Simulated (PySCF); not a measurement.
Run report: SiNH$_{4}$SeF, energy and gradient calculation

The run: energy and gradient calculation of SiNH$_{4}$SeF. Method and program: wB97X/def2-SVPD, RKS (PySCF 2.14.0).

The geometry comes from this level: PBE0-D4/def2-TZVP. Figures and captions count atoms from 1; the log counts them from 0 in places.

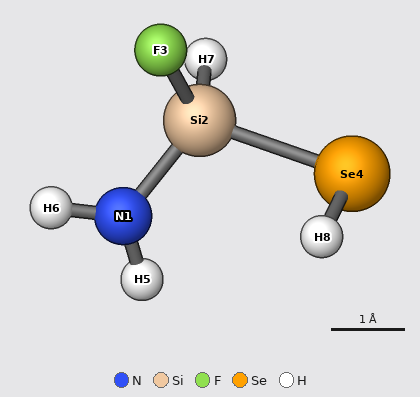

**Figure 1.** The input geometry (ball-and-stick view, seen at a tilt; atoms are numbered from 1 in the order of the input). Bond lengths as drawn: F–Si 1.60 Å, H–N 1.01 Å, H–Se 1.47 Å, H–Si 1.48 Å, N–Si 1.69 Å and Se–Si 2.26 Å.

## Input (run.py)
```python
import pyscf.grad
from pyscf import gto, dft

mol = gto.M(
    atom='''
N       -0.341900       1.117600      -0.255700
Si       0.643300      -0.193300       0.171700
F        0.884000      -0.059400       1.744300
Se      -0.373900      -2.119000      -0.437200
H       -0.871400       1.120300      -1.110000
H       -0.189000       2.040800       0.115900
H        1.998900      -0.274000      -0.419100
H       -1.657800      -1.690100       0.134300
''',
    spin=0,
    basis='def2-svpd',
    max_memory=1860,
    charge=0,
    verbose=4,
)

mf = dft.RKS(mol, xc='wb97x')
mf.grids.level = 5
mf.conv_tol = 1e-10
mf.kernel()
if not mf.converged:
    mf = mf.newton().run(mf.mo_coeff, mf.mo_occ)

etot = mf.e_tot
print('E = %.10f Eh' % etot)
grad = mf.Gradients().kernel()
dip = mf.dip_moment()
pop, q = mf.mulliken_pop()
```

Command:
```bash
OMP_NUM_THREADS=1 python run.py
```

## Log
```
PySCF version 2.14.0

[INPUT] num. atoms = 8
[INPUT] num. electrons = 68
[INPUT] charge = 0
[INPUT] spin (= nelec alpha-beta = 2S) = 0
[INPUT] symmetry False subgroup None
[INPUT] Mole.unit = angstrom
[INPUT] Symbol           X                Y                Z      unit          X                Y                Z       unit  Magmom
[INPUT]  1 N     -0.341900000000   1.117600000000  -0.255700000000 AA   -0.646097361989   2.111957916814  -0.483202970051 Bohr   0.0
[INPUT]  2 Si     0.643300000000  -0.193300000000   0.171700000000 AA    1.215660815933  -0.365284059878   0.324465975588 Bohr   0.0
[INPUT]  3 F      0.884000000000  -0.059400000000   1.744300000000 AA    1.670517894116  -0.112249731799   3.296249279079 Bohr   0.0
[INPUT]  4 Se    -0.373900000000  -2.119000000000  -0.437200000000 AA   -0.706568597975  -4.004329657953  -0.826188261660 Bohr   0.0
[INPUT]  5 H     -0.871400000000   1.120300000000  -1.110000000000 AA   -1.646707344946   2.117060177350  -2.097595998267 Bohr   0.0
[INPUT]  6 H     -0.189000000000   2.040800000000   0.115900000000 AA   -0.357158237543   3.856553075012   0.219019257837 Bohr   0.0
[INPUT]  7 H      1.998900000000  -0.274000000000  -0.419100000000 AA    3.777373550393  -0.517784958131  -0.791984218805 Bohr   0.0
[INPUT]  8 H     -1.657800000000  -1.690100000000   0.134300000000 AA   -3.132787969304  -3.193826123127   0.253790218529 Bohr   0.0

nuclear repulsion = 344.217951726265
number of shells = 58
number of NR pGTOs = 228
number of NR cGTOs = 140
basis = def2-svpd
ecp = {}

******** <class 'pyscf.dft.rks.RKS'> ********
method = RKS
initial guess = minao
damping factor = 0
level_shift factor = 0
DIIS = <class 'pyscf.scf.diis.CDIIS'>
diis_start_cycle = 1
diis_space = 8
diis_damp = 0
SCF conv_tol = 1e-10
SCF conv_tol_grad = None
SCF max_cycles = 50
direct_scf = True
direct_scf_tol = 1e-13
XC library pyscf.dft.libxc version 7.0.0
    S. Lehtola, C. Steigemann, M. J.T. Oliveira, and M. A.L. Marques.,  SoftwareX 7, 1–5 (2018)
XC functionals = wb97x
radial grids:
    Treutler-Ahlrichs [JCP 102, 346 (1995); DOI:10.1063/1.469408] (M4) radial grids

becke partition: Becke, JCP 88, 2547 (1988); DOI:10.1063/1.454033
pruning grids: <function nwchem_prune>
grids dens level: 5
symmetrized grids: False
atomic radii adjust function: <function treutler_atomic_radii_adjust>
small_rho_cutoff = 0
Set gradient conv threshold to 1e-05
Initial guess from minao.
tot grids = 268440
init E= -2846.97488934875
  HOMO = -0.317862014308541  LUMO = 0.0110773333868024  gap/eV = 8.95090
cycle= 1 E= -2847.59647654078  delta_E= -0.622  |g|= 0.59  |ddm|= 3.28
  HOMO = -0.351082729779583  LUMO = 0.0579029520235257  gap/eV = 11.12907
cycle= 2 E= -2847.61429390992  delta_E= -0.0178  |g|= 0.594  |ddm|= 1.21
  HOMO = -0.352504440803277  LUMO = 0.0647784795470199  gap/eV = 11.35485
cycle= 3 E= -2847.67083062756  delta_E= -0.0565  |g|= 0.0598  |ddm|= 0.423
  HOMO = -0.355886152000463  LUMO = 0.0665493169590632  gap/eV = 11.49505
cycle= 4 E= -2847.67159362386  delta_E= -0.000763  |g|= 0.0209  |ddm|= 0.0956
  HOMO = -0.355056198419482  LUMO = 0.0674158227057227  gap/eV = 11.49605
cycle= 5 E= -2847.67171576373  delta_E= -0.000122  |g|= 0.00839  |ddm|= 0.0487
  HOMO = -0.354771555183904  LUMO = 0.0674622509453084  gap/eV = 11.48957
cycle= 6 E= -2847.67173336996  delta_E= -1.76e-05  |g|= 0.00152  |ddm|= 0.0124
  HOMO = -0.354869539080395  LUMO = 0.0674528018765068  gap/eV = 11.49198
cycle= 7 E= -2847.67173466239  delta_E= -1.29e-06  |g|= 0.000548  |ddm|= 0.00587
  HOMO = -0.354873163534594  LUMO = 0.0674416773708826  gap/eV = 11.49177
cycle= 8 E= -2847.67173481253  delta_E= -1.5e-07  |g|= 0.000195  |ddm|= 0.0016
  HOMO = -0.354889371798002  LUMO = 0.0674357718974359  gap/eV = 11.49205
cycle= 9 E= -2847.67173482833  delta_E= -1.58e-08  |g|= 5.21e-05  |ddm|= 0.000579
  HOMO = -0.354884225226524  LUMO = 0.0674369447123482  gap/eV = 11.49194
cycle= 10 E= -2847.67173483003  delta_E= -1.7e-09  |g|= 1.25e-05  |ddm|= 0.000197
  HOMO = -0.354887165783192  LUMO = 0.0674361999622048  gap/eV = 11.49200
cycle= 11 E= -2847.67173483018  delta_E= -1.53e-10  |g|= 4.83e-06  |ddm|= 4.39e-05
  HOMO = -0.354886499004804  LUMO = 0.0674361499046592  gap/eV = 11.49198
cycle= 12 E= -2847.67173483018  delta_E= 7.28e-12  |g|= 1.91e-06  |ddm|= 1.33e-05
  HOMO = -0.354886489194927  LUMO = 0.0674362295310327  gap/eV = 11.49199
```

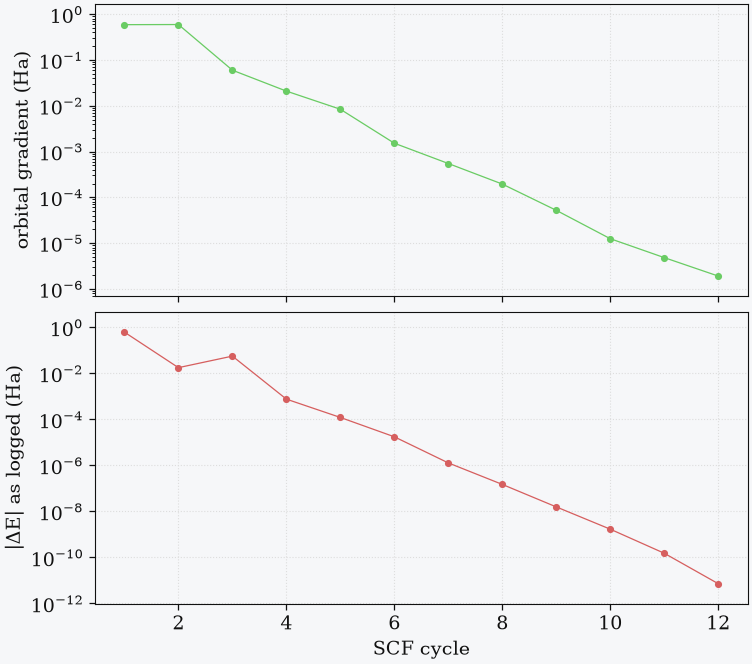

**Figure 2.** Convergence of the self-consistent field: orbital gradient and size of the energy change against the SCF cycle. The residual falls almost steadily, with no more than small rises.

```
Extra cycle  E= -2847.67173483018  delta_E= -6.37e-12  |g|= 1.57e-06  |ddm|= 5.13e-06
converged SCF energy = -2847.67173483018
E = -2847.6717348302 Eh

******** <class 'pyscf.grad.rks.Gradients'> for <class 'pyscf.dft.rks.RKS'> ********
unit = Eh/Bohr
grid_response = False
--------------- RKS gradients ---------------
         x                y                z
0 N     0.0032376002    -0.0044433102     0.0012318505
1 Si    -0.0012971983     0.0097634158     0.0245731398
2 F    -0.0041750675    -0.0018505529    -0.0278771636
3 Se     0.0012986923    -0.0001008487    -0.0007260012
4 H     0.0030672722    -0.0004453628     0.0036417421
5 H    -0.0000330314    -0.0037899448    -0.0016008524
6 H    -0.0015824350    -0.0001189429     0.0003926647
7 H    -0.0003770400     0.0008174431     0.0003869458
----------------------------------------------
Dipole moment(X, Y, Z, Debye): -0.82562,  1.77973, -1.45991
 ** Mulliken pop  **
pop of  0 N 1s            1.98638
pop of  0 N 2s            0.97443
pop of  0 N 3s            0.30435
pop of  0 N 4s           -0.09042
pop of  0 N 2px           0.88435
pop of  0 N 2py           0.79192
pop of  0 N 2pz           0.83079
pop of  0 N 3px           0.53951
pop of  0 N 3py           0.31759
pop of  0 N 3pz           0.41816
pop of  0 N 3dxy          0.00128
pop of  0 N 3dyz          0.00082
pop of  0 N 3dz^2         0.00225
pop of  0 N 3dxz          0.00160
pop of  0 N 3dx2-y2       0.00202
pop of  0 N 4dxy         -0.00383
pop of  0 N 4dyz         -0.00893
pop of  0 N 4dz^2        -0.01285
pop of  0 N 4dxz         -0.01117
pop of  0 N 4dx2-y2      -0.00658
pop of  1 Si 1s           1.99907
pop of  1 Si 2s           1.97857
pop of  1 Si 3s           1.00744
pop of  1 Si 4s          -0.31037
pop of  1 Si 5s           0.10366
pop of  1 Si 2px          1.97594
pop of  1 Si 2py          1.97469
pop of  1 Si 2pz          1.97364
pop of  1 Si 3px          0.45214
pop of  1 Si 3py          0.41574
pop of  1 Si 3pz          0.33128
pop of  1 Si 4px          0.31529
pop of  1 Si 4py          0.20859
pop of  1 Si 4pz          0.15247
pop of  1 Si 3dxy         0.08159
pop of  1 Si 3dyz         0.08518
pop of  1 Si 3dz^2        0.10677
pop of  1 Si 3dxz         0.08823
pop of  1 Si 3dx2-y2      0.08537
pop of  1 Si 4dxy         0.01103
pop of  1 Si 4dyz         0.03639
pop of  1 Si 4dz^2        0.00731
pop of  1 Si 4dxz         0.02514
pop of  1 Si 4dx2-y2      0.04257
pop of  2 F 1s            1.98960
pop of  2 F 2s            1.12932
pop of  2 F 3s            0.77274
pop of  2 F 4s            0.17230
pop of  2 F 2px           1.14985
pop of  2 F 2py           1.14219
pop of  2 F 2pz           1.06454
pop of  2 F 3px           0.70787
pop of  2 F 3py           0.70840
pop of  2 F 3pz           0.58955
pop of  2 F 4px           0.07119
pop of  2 F 4py           0.05813
pop of  2 F 4pz           0.06902
pop of  2 F 3dxy          0.00005
pop of  2 F 3dyz          0.00121
pop of  2 F 3dz^2         0.00238
pop of  2 F 3dxz          0.00126
pop of  2 F 3dx2-y2       0.00005
pop of  2 F 4dxy         -0.00161
pop of  2 F 4dyz          0.00218
pop of  2 F 4dz^2         0.00303
pop of  2 F 4dxz          0.00336
pop of  2 F 4dx2-y2      -0.00056
pop of  3 Se 1s           1.99991
pop of  3 Se 2s           1.99955
pop of  3 Se 3s           1.99121
pop of  3 Se 4s           1.40465
pop of  3 Se 5s           0.36874
pop of  3 Se 6s           0.05375
pop of  3 Se 2px          1.99866
pop of  3 Se 2py          1.99880
pop of  3 Se 2pz          1.99890
pop of  3 Se 3px          1.98991
pop of  3 Se 3py          1.99127
pop of  3 Se 3pz          1.99212
pop of  3 Se 4px          0.57164
pop of  3 Se 4py          0.69491
pop of  3 Se 4pz          0.76001
pop of  3 Se 5px          0.61004
pop of  3 Se 5py          0.80735
pop of  3 Se 5pz          0.93425
pop of  3 Se 6px          0.01968
pop of  3 Se 6py          0.03354
pop of  3 Se 6pz          0.04823
pop of  3 Se 3dxy         1.63255
pop of  3 Se 3dyz         1.63364
pop of  3 Se 3dz^2        1.63348
pop of  3 Se 3dxz         1.63309
pop of  3 Se 3dx2-y2      1.63247
pop of  3 Se 4dxy         0.35344
pop of  3 Se 4dyz         0.35184
pop of  3 Se 4dz^2        0.35207
pop of  3 Se 4dxz         0.35303
pop of  3 Se 4dx2-y2      0.35363
pop of  3 Se 5dxy         0.03081
pop of  3 Se 5dyz         0.02359
pop of  3 Se 5dz^2        0.01928
pop of  3 Se 5dxz         0.02462
pop of  3 Se 5dx2-y2      0.02971
pop of  3 Se 6dxy         0.00635
pop of  3 Se 6dyz         0.00506
pop of  3 Se 6dz^2       -0.00174
pop of  3 Se 6dxz         0.00669
pop of  3 Se 6dx2-y2      0.00573
pop of  4 H 1s            0.74110
pop of  4 H 2s            0.22389
pop of  4 H 2px           0.01693
pop of  4 H 2py           0.00767
pop of  4 H 2pz           0.02181
pop of  4 H 3px           0.03711
pop of  4 H 3py          -0.01377
pop of  4 H 3pz           0.00883
pop of  5 H 1s            0.74178
pop of  5 H 2s            0.21959
pop of  5 H 2px           0.01177
pop of  5 H 2py           0.02180
pop of  5 H 2pz           0.01258
pop of  5 H 3px           0.00318
pop of  5 H 3py           0.02460
pop of  5 H 3pz           0.00897
pop of  6 H 1s            0.74383
pop of  6 H 2s            0.20701
pop of  6 H 2px           0.00706
pop of  6 H 2py           0.00061
pop of  6 H 2pz           0.00149
pop of  6 H 3px           0.01044
pop of  6 H 3py           0.00177
pop of  6 H 3pz           0.00725
pop of  7 H 1s            0.68854
pop of  7 H 2s            0.13089
pop of  7 H 2px           0.01236
pop of  7 H 2py           0.00489
pop of  7 H 2pz           0.00703
pop of  7 H 3px           0.00388
pop of  7 H 3py           0.01119
pop of  7 H 3pz           0.02199
 ** Mulliken atomic charges  **
charge of    0N =      0.07833
charge of    1Si =      0.85227
charge of    2F =     -0.63605
charge of    3Se =     -0.34649
charge of    4H =     -0.04357
charge of    5H =     -0.04427
charge of    6H =      0.02054
charge of    7H =      0.11923
```

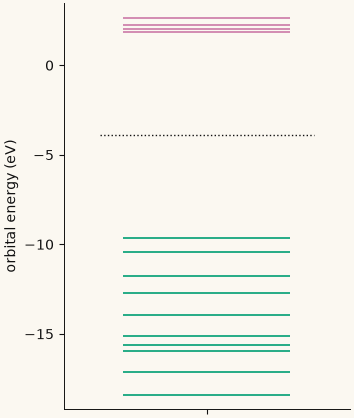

**Figure 3.** Orbital energies near the frontier; the dotted line parts filled from empty levels, and levels within 0.02 eV of each other stand side by side. Highest filled −9.66 eV, lowest empty 1.83 eV, 11.49 eV apart.

## Summary

```csv
quantity,value
outcome,converged
total energy,−2847.671735 hartree
basis functions,140
largest force,1.453 eV/Å
HOMO,−9.66 eV
LUMO,1.84 eV
dipole moment,2.45 D
hardware,"1 thread of Intel Xeon (Sapphire Rapids), 16 GiB of memory available, shared host"
wall time,90 s
peak memory,1.6 GiB
```
